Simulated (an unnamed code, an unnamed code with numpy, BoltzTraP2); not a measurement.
# Band extrema and thermoelectric coefficients of ZnGeP2, part 3 of 3

Wanted: the gap, valleys, effective masses and constant-relaxation-time transport of ZnGeP2.

unnamed code; DFT LDA, scalar-relativistic, plane waves, PAW.

So far, gap on the ground-state mesh (eV): 0.114 in steps 3, 4, 5 and 7.

## 8. Transport from the interpolated bands

The bands are interpolated by star functions and summed on a fine mesh. With rigid bands and one relaxation time τ, the Seebeck coefficient is free of τ and the conductivities scale with it.

This step: DFT LDA, scalar-relativistic, plane waves, PAW (unnamed code with numpy post-processing).

This step gave:

```yaml
hole_density_of_states_mass_at_300_k: 0.878 m_e, all valleys
electron_density_of_states_mass_at_300_k: 0.26 m_e, all valleys; rough where light
gap_used: 0.1141 eV
```

Rigid bands, constant relaxation time; rows that the mesh does not resolve are left out; y agrees with x. Transport, by row, the first 40 of 44 rows:

| T (K) | doping (cm^-3, + holes) | mu - E_VBM (eV) | S x (uV/K) | S z (uV/K) | sigma/tau x (1/(Ω m s)) | sigma/tau z (1/(Ω m s)) | kappa_e/tau x (W/(m K s)) | kappa_e/tau z (W/(m K s)) | S² sigma/tau x (W/(m K² s)) | S² sigma/tau z (W/(m K² s)) | R_H, B along z (cm³/C) | Lorenz number (1e-8 V²/K²) | conductivity mass (m_e) | minority/majority carriers | mean S with tau ~ 1/DOS (uV/K) |
| --- | --- | --- | --- | --- | --- | --- | --- | --- | --- | --- | --- | --- | --- | --- | --- |
| 300 | -1.00e21 | 0.7182 | -38.6 | -34.5 | 8.86e19 | 5.45e19 | 6.70e14 | 4.08e14 | 1.32e11 | 6.48e10 | -0.00336 | 2.51 | 0.365 | 1.80e-14 | 4.1 |
| 300 | -3.00e20 | 0.5319 | -31.6 | -28 | 3.68e19 | 2.42e19 | 2.78e14 | 1.80e14 | 3.68e10 | 1.89e10 | -0.0158 | 2.51 | 0.26 | 8.00e-11 | 11.3 |
| 300 | -1.00e20 | 0.3594 | -50.7 | -47.2 | 1.46e19 | 1.05e19 | 1.06e14 | 7.47e13 | 3.76e10 | 2.34e10 | -0.0528 | 2.4 | 0.213 | 1.90e-7 | -16.3 |
| 300 | -3.00e18 | 0.121 | -209 | -198.8 | 5.83e17 | 4.63e17 | 6.38e12 | 5.53e12 | 2.55e10 | 1.83e10 | -1.65 | 3.74 | - | 0.06 | -174.5 |
| 300 | -1.00e18 | 0.0969 | -193.7 | -166.2 | 3.01e17 | 2.48e17 | 8.25e12 | 7.52e12 | 1.13e10 | 6.84e9 | -2.83 | 9.42 | - | 0.32 | -219.6 |
| 300 | 1.00e18 | 0.0669 | 71 | 113.2 | 2.02e17 | 1.89e17 | 1.15e13 | 9.61e12 | 1.02e9 | 2.42e9 | -1.46 | 18.3 | - | 0.34 | -191 |
| 300 | 3.00e18 | 0.0463 | 256.4 | 260.5 | 2.80e17 | 2.81e17 | 9.10e12 | 7.32e12 | 1.84e10 | 1.91e10 | 0.36 | 10.1 | - | 0.073 | -25.2 |
| 300 | 1.00e19 | 0.0137 | 273.4 | 252.5 | 7.60e17 | 7.67e17 | 7.09e12 | 6.47e12 | 5.68e10 | 4.89e10 | 0.354 | 3.01 | 0.372 | 0.0068 | 163.1 |
| 300 | 3.00e19 | -0.0236 | 197.9 | 179.3 | 2.29e18 | 2.17e18 | 1.47e13 | 1.43e13 | 8.95e10 | 6.97e10 | 0.114 | 2.16 | 0.376 | 5.40e-4 | 132.4 |
| 300 | 1.00e20 | -0.0818 | 117.3 | 112.5 | 7.65e18 | 6.53e18 | 5.07e13 | 4.69e13 | 1.05e11 | 8.27e10 | 0.0269 | 2.26 | 0.387 | 1.70e-5 | 66.2 |
| 300 | 3.00e20 | -0.1659 | 71.7 | 78.3 | 2.14e19 | 1.85e19 | 1.53e14 | 1.37e14 | 1.10e11 | 1.14e11 | 0.00753 | 2.41 | 0.413 | 2.20e-7 | 31.4 |
| 300 | 1.00e21 | -0.3182 | 38.2 | 41 | 6.53e19 | 6.37e19 | 4.64e14 | 4.46e14 | 9.54e10 | 1.07e11 | 0.00272 | 2.36 | 0.435 | 1.80e-10 | 20.2 |
| 600 | -1.00e21 | 0.7012 | -74.5 | -65.2 | 8.85e19 | 5.36e19 | 1.43e15 | 8.20e14 | 4.91e11 | 2.27e11 | -0.00343 | 2.65 | 0.367 | 8.00e-8 | 16.6 |
| 600 | -3.00e20 | 0.5095 | -73.1 | -65.7 | 3.54e19 | 2.32e19 | 5.71e14 | 3.66e14 | 1.90e11 | 1.00e11 | -0.0157 | 2.67 | 0.269 | 1.10e-5 | 9.3 |
| 600 | -1.00e20 | 0.3424 | -98.4 | -91.8 | 1.42e19 | 1.00e19 | 2.07e14 | 1.42e14 | 1.37e11 | 8.43e10 | -0.0521 | 2.42 | 0.22 | 8.30e-4 | -34.4 |
| 600 | -3.00e19 | 0.213 | -145.4 | -136.8 | 4.90e18 | 3.62e18 | 8.91e13 | 6.75e13 | 1.04e11 | 6.79e10 | -0.168 | 3.05 | - | 0.032 | -90.4 |
| 600 | -1.00e19 | 0.1473 | -139.4 | -120.6 | 2.44e18 | 1.87e18 | 9.69e13 | 8.00e13 | 4.75e10 | 2.72e10 | -0.312 | 6.75 | - | 0.26 | -134.5 |
| 600 | -3.00e18 | 0.1195 | -87.9 | -60.5 | 1.90e18 | 1.50e18 | 1.16e14 | 9.59e13 | 1.47e10 | 5.49e9 | -0.334 | 10.3 | - | 0.67 | -148.2 |
| 600 | -1.00e18 | 0.1116 | -63.8 | -34.2 | 1.80e18 | 1.44e18 | 1.21e14 | 1.00e14 | 7.33e9 | 1.69e9 | -0.321 | 11.3 | - | 0.87 | -149.8 |
| 600 | -1.00e17 | 0.1081 | -51.7 | -21.4 | 1.77e18 | 1.42e18 | 1.23e14 | 1.02e14 | 4.73e9 | 6.51e8 | -0.312 | 11.7 | - | 0.99 | -150 |
| 600 | 1.00e17 | 0.1073 | -48.9 | -18.5 | 1.76e18 | 1.42e18 | 1.24e14 | 1.02e14 | 4.22e9 | 4.85e8 | -0.31 | 11.8 | - | 0.99 | -150 |
| 600 | 1.00e18 | 0.1038 | -36.2 | -5.2 | 1.73e18 | 1.40e18 | 1.26e14 | 1.03e14 | 2.27e9 | 37200000 | -0.299 | 12.1 | - | 0.87 | -149.8 |
| 600 | 3.00e18 | 0.0963 | -6.3 | 25.3 | 1.69e18 | 1.38e18 | 1.29e14 | 1.05e14 | 68200000 | 8.84e8 | -0.267 | 12.7 | - | 0.67 | -147.8 |
| 600 | 1.00e19 | 0.0727 | 94.5 | 121.9 | 1.73e18 | 1.47e18 | 1.30e14 | 1.04e14 | 1.54e10 | 2.18e10 | -0.133 | 12.3 | - | 0.29 | -125.8 |
| 600 | 3.00e19 | 0.0262 | 214.7 | 223.2 | 2.64e18 | 2.33e18 | 1.03e14 | 8.45e13 | 1.22e11 | 1.16e11 | 0.0308 | 6.38 | - | 0.057 | -12.5 |
| 600 | 1.00e20 | -0.0499 | 195 | 198.5 | 7.38e18 | 6.51e18 | 1.15e14 | 1.06e14 | 2.80e11 | 2.56e11 | 0.0244 | 2.64 | 0.399 | 0.0043 | 93.9 |
| 600 | 3.00e20 | -0.1462 | 132.3 | 140.1 | 2.10e19 | 1.88e19 | 2.82e14 | 2.58e14 | 3.67e11 | 3.69e11 | 0.00819 | 2.26 | 0.417 | 2.30e-4 | 70.7 |
| 600 | 1.00e21 | -0.3082 | 76.3 | 77.5 | 6.41e19 | 6.19e19 | 8.92e14 | 8.05e14 | 3.73e11 | 3.72e11 | 0.00262 | 2.27 | 0.445 | 3.00e-6 | 37.3 |
| 900 | -1.00e21 | 0.6753 | -106.5 | -91.7 | 8.80e19 | 5.20e19 | 2.13e15 | 1.17e15 | 9.99e11 | 4.38e11 | -0.00344 | 2.65 | 0.371 | 2.10e-5 | 17 |
| 900 | -3.00e20 | 0.4742 | -118.1 | -105.3 | 3.37e19 | 2.18e19 | 8.89e14 | 5.42e14 | 4.70e11 | 2.42e11 | -0.0156 | 2.89 | 0.285 | 9.40e-4 | -4.3 |
| 900 | -1.00e20 | 0.3117 | -142.7 | -129.1 | 1.37e19 | 9.49e18 | 4.02e14 | 2.76e14 | 2.78e11 | 1.58e11 | -0.0491 | 3.26 | 0.235 | 0.022 | -55.6 |
| 900 | -3.00e19 | 0.1964 | -131.7 | -105.8 | 6.39e18 | 4.70e18 | 3.81e14 | 3.02e14 | 1.11e11 | 5.26e10 | -0.103 | 6.77 | - | 0.25 | -102.1 |
| 900 | -1.00e19 | 0.1544 | -81.9 | -46.2 | 5.07e18 | 3.87e18 | 4.39e14 | 3.53e14 | 3.40e10 | 8.27e9 | -0.109 | 9.78 | - | 0.63 | -115.4 |
| 900 | -3.00e18 | 0.1397 | -54 | -15.4 | 4.79e18 | 3.72e18 | 4.60e14 | 3.69e14 | 1.40e10 | 8.81e8 | -0.104 | 10.8 | - | 0.87 | -117.7 |
| 900 | -1.00e18 | 0.1356 | -45.2 | -5.9 | 4.72e18 | 3.68e18 | 4.65e14 | 3.72e14 | 9.66e9 | 1.30e8 | -0.102 | 11 | - | 0.95 | -118 |
| 900 | -1.00e17 | 0.1338 | -41.2 | -1.6 | 4.70e18 | 3.67e18 | 4.68e14 | 3.74e14 | 7.96e9 | 9480000 | -0.1 | 11.1 | - | 1 | -118.1 |
| 900 | 1.00e17 | 0.1334 | -40.2 | -0.6 | 4.70e18 | 3.67e18 | 4.68e14 | 3.74e14 | 7.60e9 | 1500000 | -0.1 | 11.1 | - | 1 | -118.1 |
| 900 | 1.00e18 | 0.1315 | -36.1 | 3.7 | 4.67e18 | 3.66e18 | 4.70e14 | 3.75e14 | 6.09e9 | 50900000 | -0.0989 | 11.2 | - | 0.95 | -118.2 |
| 900 | 3.00e18 | 0.1275 | -26.8 | 13.5 | 4.63e18 | 3.65e18 | 4.75e14 | 3.78e14 | 3.31e9 | 6.67e8 | -0.0957 | 11.4 | - | 0.87 | -118.2 |
| 900 | 1.00e19 | 0.1137 | 7.1 | 48 | 4.53e18 | 3.64e18 | 4.86e14 | 3.84e14 | 2.29e8 | 8.38e9 | -0.0826 | 11.9 | - | 0.64 | -116.6 |

Mean of the diagonal. The Seebeck coefficient by p-type doping:

| p-type doping (cm^-3) | 300 K (μV/K) | 600 K (μV/K) | 900 K (μV/K) |
| --- | --- | --- | --- |
| 1.0e17 | - | -38.8 | -27 |
| 1.0e18 | 85.1 | -25.8 | -22.8 |
| 3.0e18 | 258 | 4.2 | -13.3 |
| 1.0e19 | 266 | 104 | 20.7 |
| 3.0e19 | 192 | 218 | 109 |
| 1.0e20 | 116 | 196 | 208 |
| 3.0e20 | 73.9 | 135 | 178 |
| 1.0e21 | 39.1 | 76.7 | 112 |

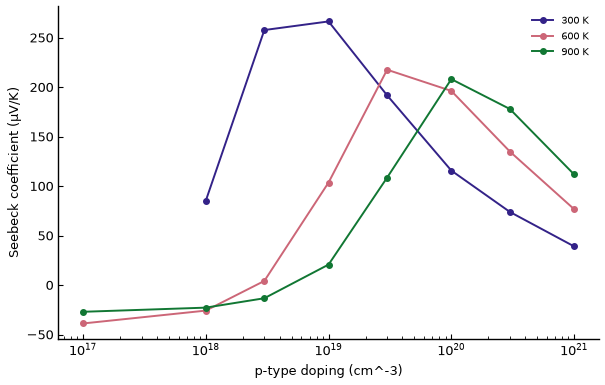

Seebeck coefficient against p-type doping.

The density of states by energy, zero at the valence-band maximum; read off at these points:

| energy (eV) | density of states (states/eV/cell) |
| --- | --- |
| -1.48 | 2.05 |
| -1.40 | 1.82 |
| -1.30 | 2.07 |
| -1.24 | 1.86 |
| -1.20 | 1.64 |
| -1.08 | 1.63 |
| -1.00 | 1.38 |
| -0.80 | 1.44 |
| -0.60 | 1.25 |
| -0.40 | 0.571 |
| -0.20 | 0.292 |
| 0.00 | 0.021 |
| 0.20 | 0.018 |
| 0.40 | 0.071 |
| 0.60 | 0.245 |
| 0.80 | 0.717 |
| 1.00 | 1.11 |
| 1.20 | 1.31 |
| 1.40 | 1.68 |
| 1.60 | 1.63 |

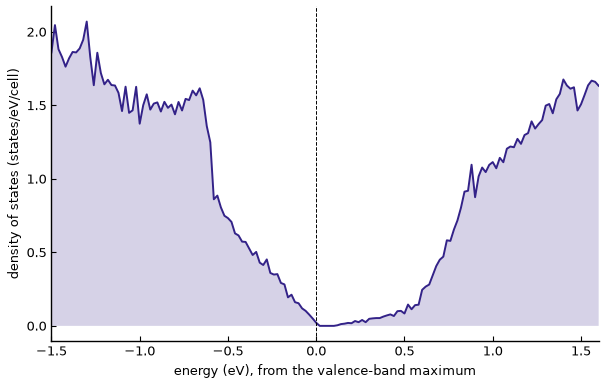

Density of states, plotted against energy.

The hot, lightly doped rows show conduction by both carriers. Its onset is set by the gap, which a semilocal level does not get right.

Settings: bands on 16×16×12 points, 1973 star functions (5 a point), sums on 90×90×63; no shift of the gap.

The thermal density-of-states mass of electrons, 0.26 mₑ, agrees with 0.25 mₑ from the curvature and the valley count.

## 9. The same bands in BoltzTraP2

BoltzTraP2 reads the same dense bands, as an independent check.

This step: DFT LDA, scalar-relativistic, plane waves, PAW; rigid bands, constant relaxation time (BoltzTraP2 26.3.1).

The run is started by

```sh
> btp2 -vv -n 2 interpolate -m 8 -e -0.1 -E 0.1 boltztrap.boltztrap
> btp2 -vv -n 2 integrate interpolation.bt2 300:1000:300
```

Numbers of over 12 decimals in the logs are rounded to 6 here.

Output:

```text
[... loader messages cut ...]
INFO    │ successfully loaded a VASP calculation
INFO    │ Fermi energy: 0.290074
INFO    │ Number of independent second-order linear response tensors: 2
INFO    │ Nvalence (before BANDANA) = 36.0
INFO    │ BANDANA output
INFO    │ 14 0.108794 0.199069 True
INFO    │ 15 0.132937 0.280367 True
INFO    │ 16 0.137456 0.287976 True
INFO    │ 17 0.158708 0.287976 True
INFO    │ 18 0.292171 0.406321 True
INFO    │ 19 0.316103 0.440825 True
INFO    │ 20 0.326893 0.458884 True
INFO    │ 21 0.369115 0.491761 True
INFO    │ Nvalence (after BANDANA chops off low and high lying bands) = 8.0
INFO    │ there are 315 irreducible k points in the input
INFO    │ 2520 irreducible k points have been requested
INFO    │ 16 unique rotations
INFO    │ 40320 total k points in the sphere
INFO    │ 2916 irreducible k points have been generated
INFO    │ the interpolation took 0.623 s
INFO    │ about to save the results to <dir>
INFO    │ saving the results took 0.137 s
INFO    │ successfully loaded a BT2 calculation
INFO    │ Fermi energy: 0.290074
INFO    │ sucessfully loaded interpolation.bt2
INFO    │ rebuilding the bands took 0.568 s
INFO    │ computing the DOS took 0.297 s
INFO    │ smoothing the DOS took 0.000719 s
INFO    │ Temperatures: [300. 600. 900.]
INFO    │ Fermi level from DFT: 0.290074
INFO    │ Refined Fermi level: 0.290353
INFO    │ Intrinsic chemical potential for each T: [0.29099297 0.29194084 0.29289065]
INFO    │ Chemical potentials: [0.13514042 0.13561507 0.13608973 0.13656439 0.13703905 0.1375137
INFO    │  ...
INFO    │ computing the FD moments took 0.245 s
INFO    │ trace output file: interpolation.trace
INFO    │ conductivity/seebeck output file: interpolation.condtens
INFO    │ Hall coefficient output file: interpolation.halltens
INFO    │ JSON output file: interpolation.btj
```

The job ended after 5.6 s (2 threads of Arm Neoverse V1, shared host; peak memory 0.56 GiB).

Resolved: 1.6 or more steps of the interpolation mesh to the thermal or Fermi wavevector, and some 400 points in the thermal shell; interpolated between the rows of .condtens and .halltens to the stated doping; y agrees with x. Transport, by row:

| T (K) | doping (cm^-3, + holes) | mu - E_VBM (eV) | S x (uV/K) | S z (uV/K) | sigma/tau x (1/(Ω m s)) | sigma/tau z (1/(Ω m s)) | kappa_e/tau x (W/(m K s)) | kappa_e/tau z (W/(m K s)) | R_H xyz, B along z (cm³/C) | resolved by the mesh |
| --- | --- | --- | --- | --- | --- | --- | --- | --- | --- | --- |
| 300 | -1.00e21 | 0.7182 | -32.8 | -18.2 | 9.27e19 | 5.22e19 | 6.52e14 | 4.42e14 | -0.00331 | no |
| 300 | -3.00e20 | 0.5319 | -20.3 | -40.1 | 3.76e19 | 2.68e19 | 2.80e14 | 1.51e14 | -0.0152 | no |
| 300 | -1.00e20 | 0.3594 | -41.3 | -51.7 | 1.41e19 | 9.67e18 | 1.08e14 | 8.12e13 | -0.0561 | no |
| 300 | -3.00e19 | 0.235 | -96.9 | -88.9 | 4.63e18 | 3.51e18 | 3.53e13 | 2.57e13 | -0.193 | no |
| 300 | -1.00e19 | 0.1663 | -128.6 | -142.6 | 1.82e18 | 1.29e18 | 1.20e13 | 8.25e12 | -0.527 | no |
| 300 | -1.00e18 | 0.0987 | -202.4 | -163.2 | 3.29e17 | 2.43e17 | 7.75e12 | 7.20e12 | -2.66 | no |
| 300 | 1.00e18 | 0.0664 | 67.1 | 126.6 | 2.02e17 | 1.86e17 | 1.16e13 | 9.08e12 | -1.68 | no |
| 300 | 1.00e19 | 0.0141 | 284.4 | 251.4 | 7.36e17 | 7.49e17 | 6.58e12 | 6.41e12 | 0.29 | no |
| 300 | 3.00e19 | -0.0235 | 200.7 | 179.8 | 2.34e18 | 2.11e18 | 1.31e13 | 1.42e13 | 0.11 | no |
| 300 | 1.00e20 | -0.0819 | 107.9 | 114.9 | 7.66e18 | 6.39e18 | 5.30e13 | 4.67e13 | 0.0313 | no |
| 300 | 3.00e20 | -0.1664 | 76.3 | 81.6 | 2.15e19 | 1.85e19 | 1.48e14 | 1.36e14 | 0.00714 | no |
| 300 | 1.00e21 | -0.3183 | 38.6 | 36.3 | 6.51e19 | 6.56e19 | 4.65e14 | 4.29e14 | 0.00278 | no |
| 600 | -1.00e21 | 0.7015 | -74.1 | -64.1 | 8.94e19 | 5.36e19 | 1.41e15 | 8.25e14 | -0.00341 | yes |
| 600 | -3.00e20 | 0.5099 | -71.5 | -67.6 | 3.58e19 | 2.34e19 | 5.68e14 | 3.61e14 | -0.0156 | no |
| 600 | -1.00e20 | 0.3429 | -97.1 | -92.1 | 1.40e19 | 9.92e18 | 2.12e14 | 1.42e14 | -0.0529 | no |
| 600 | -3.00e19 | 0.2135 | -145.5 | -139 | 4.90e18 | 3.57e18 | 8.90e13 | 6.64e13 | -0.168 | no |
| 600 | -1.00e19 | 0.1479 | -137.2 | -121.6 | 2.46e18 | 1.83e18 | 9.68e13 | 7.91e13 | -0.311 | no |
| 600 | -1.00e18 | 0.1118 | -62.2 | -32.7 | 1.82e18 | 1.41e18 | 1.20e14 | 9.87e13 | -0.32 | no |
| 600 | 1.00e18 | 0.104 | -36 | -3.7 | 1.75e18 | 1.37e18 | 1.25e14 | 1.02e14 | -0.301 | no |
| 600 | 1.00e19 | 0.0723 | 94.1 | 125.2 | 1.75e18 | 1.44e18 | 1.29e14 | 1.02e14 | -0.129 | no |
| 600 | 3.00e19 | 0.0262 | 213.4 | 225.4 | 2.64e18 | 2.30e18 | 1.03e14 | 8.31e13 | 0.0302 | yes |
| 600 | 1.00e20 | -0.05 | 194 | 199.8 | 7.36e18 | 6.46e18 | 1.17e14 | 1.05e14 | 0.0252 | yes |
| 600 | 3.00e20 | -0.1465 | 133.3 | 140.4 | 2.09e19 | 1.88e19 | 2.81e14 | 2.58e14 | 0.00814 | no |
| 600 | 1.00e21 | -0.3083 | 76.7 | 77.9 | 6.42e19 | 6.20e19 | 8.92e14 | 8.04e14 | 0.00259 | yes |
| 900 | -1.00e21 | 0.6756 | -106.5 | -91.4 | 8.83e19 | 5.21e19 | 2.13e15 | 1.18e15 | -0.00343 | yes |
| 900 | -3.00e20 | 0.4747 | -118.5 | -106.1 | 3.38e19 | 2.19e19 | 8.86e14 | 5.39e14 | -0.0155 | yes |
| 900 | -1.00e20 | 0.3122 | -142.9 | -130 | 1.36e19 | 9.44e18 | 4.04e14 | 2.75e14 | -0.0494 | no |
| 900 | -3.00e19 | 0.1969 | -131.4 | -106.9 | 6.39e18 | 4.65e18 | 3.81e14 | 3.00e14 | -0.103 | no |
| 900 | -1.00e19 | 0.1548 | -82 | -47 | 5.06e18 | 3.82e18 | 4.38e14 | 3.52e14 | -0.11 | no |
| 900 | -1.00e18 | 0.1358 | -44.7 | -5.5 | 4.72e18 | 3.64e18 | 4.64e14 | 3.70e14 | -0.102 | no |
| 900 | 1.00e18 | 0.1317 | -35.7 | 4.2 | 4.67e18 | 3.62e18 | 4.69e14 | 3.74e14 | -0.0992 | no |
| 900 | 1.00e19 | 0.1132 | 8.9 | 50.5 | 4.53e18 | 3.60e18 | 4.84e14 | 3.82e14 | -0.082 | no |
| 900 | 3.00e19 | 0.0786 | 96.9 | 134.3 | 4.72e18 | 3.92e18 | 4.79e14 | 3.70e14 | -0.0397 | yes |
| 900 | 1.00e20 | -0.0029 | 203.4 | 218.4 | 7.95e18 | 7.04e18 | 3.78e14 | 2.95e14 | 0.0117 | yes |
| 900 | 3.00e20 | -0.1145 | 176.6 | 181.8 | 2.05e19 | 1.87e19 | 4.71e14 | 3.96e14 | 0.00788 | yes |
| 900 | 1.00e21 | -0.2893 | 113.2 | 109.3 | 6.28e19 | 5.93e19 | 1.31e15 | 1.09e15 | 0.00248 | yes |

Where its mesh resolves the carriers it lies within 1 µV/K of the own sums, in the mean over directions.

## 10. Transport again, with the gap or the interpolation changed

Another number of star functions tests whether the interpolation has settled.

This step: DFT LDA, scalar-relativistic, plane waves, PAW (unnamed code with numpy post-processing).

Numbers from this step:

- hole density-of-states mass at 300 K: 0.889 m_e, all valleys
- electron density-of-states mass at 300 K: 0.268 m_e, all valleys; rough where light

Mean of the diagonal. Table of Seebeck coefficient by n-type doping:

| n-type doping (cm^-3) | 300 K (μV/K) | 600 K (μV/K) | 900 K (μV/K) |
| --- | --- | --- | --- |
| 1.0e17 | - | - | -26.2 |
| 1.0e18 | - | - | -30.3 |
| 3.0e18 | - | - | -39.2 |
| 1.0e19 | - | - | -67.9 |
| 3.0e19 | - | - | - |
| 1.0e20 | - | - | -137 |
| 3.0e20 | - | -70.9 | -113 |
| 1.0e21 | -36.9 | -72.1 | -102 |

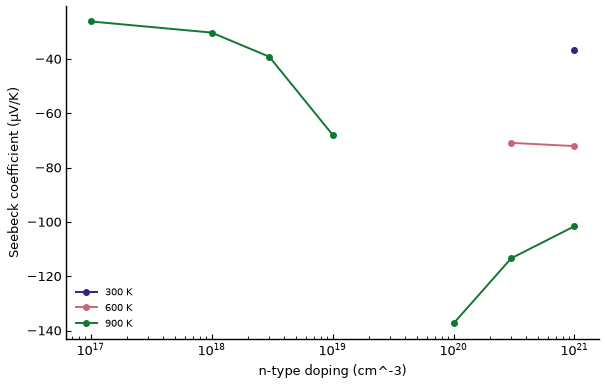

Seebeck coefficient against n-type doping.

Mean of the diagonal. The Seebeck coefficient by p-type doping:

| p-type doping (cm^-3) | 300 K (μV/K) | 600 K (μV/K) | 900 K (μV/K) |
| --- | --- | --- | --- |
| 1.0e17 | - | - | -25.2 |
| 1.0e18 | - | - | -21.1 |
| 3.0e18 | - | - | -11.7 |
| 1.0e19 | 271 | 103 | 22 |
| 3.0e19 | 191 | 216 | 109 |
| 1.0e20 | - | 195 | 207 |
| 3.0e20 | - | 134 | 177 |
| 1.0e21 | 36 | 76 | 111 |

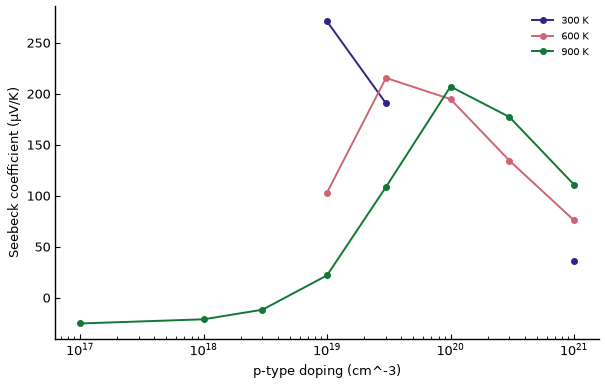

Seebeck coefficient, plotted against p-type doping.

The hot, lightly doped rows show conduction by both carriers. Its onset is set by the gap, which a semilocal level does not get right.

Settings: bands on 16×16×12 points, 445 star functions (1 a point), sums on 55×55×40; no shift of the gap.

For p-type 1e18 cm⁻³ at 900 K the Seebeck coefficient goes from -23 to -21 µV/K.

## 11. Summary of results

```
gap                                                      : 0.114 eV, indirect
valence-band maximum                                     : Γ
conduction-band minimum                                  : R
electron masses (mₑ)                                     : 0.111, 0.18, 0.205
electron valleys                                         : 2
hole masses along [100], from the top branch down (mₑ)   : 3.21, 0.0537
hole masses along [001], from the top branch down (mₑ)   : 0.321, 0.321
Seebeck coefficient at 300 K, p-type 1e19 cm⁻³ (x, y, z) : 273, 273, 252 µV/K
```

In words: ZnGeP2 has an indirect gap of 0.11 eV at this level, from Γ to R. The conduction valley is anisotropic: its heaviest mass is 1.8 times its lightest. A second conduction valley lies only 0.190 eV higher and fills at high doping or temperature. The valence top is 2-fold degenerate, so holes have several branches whose masses depend on direction. At 1e20 cm⁻³ and 300 K the power factor over τ is larger for holes, by a factor of 3.0; equal relaxation times are assumed, which favours heavy bands. At low doping and high temperature, carriers excited across this gap cut the Seebeck coefficient and raise the Lorenz number. BoltzTraP2 and the finer own interpolation differ by 0 µV/K in the median over 10 shared points, 1 at most. Semilocal functionals usually give gaps that are too small, and light masses that are too light along with them. Spin–orbit coupling is left out, which can shift and split bands of the heavier elements.

[Launcher and loader lines and one remark on files are left out of these logs.]

[Logs are printed without paths, hosts, clocks, repeated set-up lines and the standing remarks that a program may print on its own settings, such as how far it seeks lower states.]

[Hosts, paths, dates, database ids (printed as entryN), source tags and the programs' standing remarks are cut or masked in the printed files.]
